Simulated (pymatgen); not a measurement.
# V₂H: X-ray and neutron lines compared

V₂H, tetragonal, space group I4₁/amd (No. 141), a = 5.851 Å and c = 6.672 Å (computed by DFT). The two patterns below are simulations from the same structure, for Mo Kα radiation (0.7107 Å) and neutrons of 1.594 Å (without magnetic scattering). The axis d doesn’t depend on the wavelength, so lines of the same planes stand at the same place.

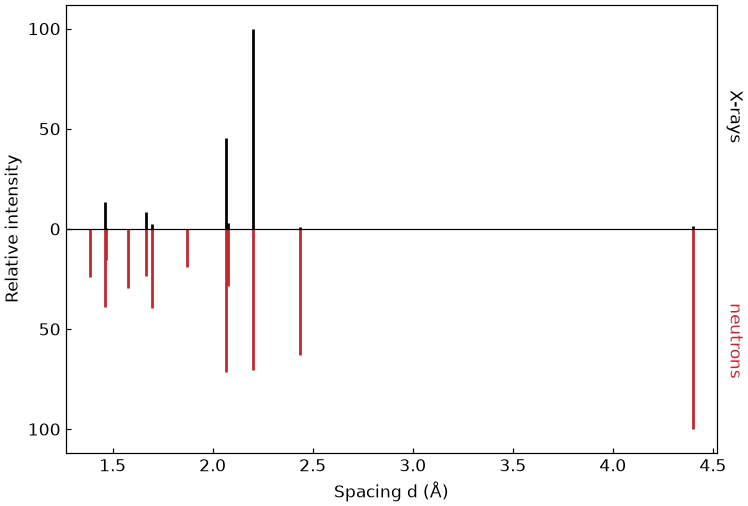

In the range that both cover, (202) (d = 2.200 Å) is the strongest line with X-rays and (101) (d = 4.399 Å) with neutrons. (101) goes from 1 % with X-rays to 100 % with neutrons. (202) goes from 100 % with X-rays to 71 % with neutrons. X-rays scatter from electrons, so V with 23 of them outweighs H with 1, and the atoms' scattering falls off towards small d. Neutrons scatter from nuclei, without such a fall-off, and with scattering lengths that have nothing to do with the number of electrons: −0.4 fm for V and −3.7 fm for H. The X-ray pattern was computed with B factors of 0.9 to 1.3 Å², the neutron pattern with the atoms at rest. Both patterns are scaled to their strongest line in the range shown; lines under about 0.5 % are missing. Whether V₂H takes this structure at room conditions isn't tested here.

Run times and hardware (pymatgen, V2H), all on 1 thread of Arm Neoverse V2, shared host:

| run | wall time |
| --- | --- |
| X-ray powder pattern | 1.2 s |
| neutron powder pattern | 1.2 s |
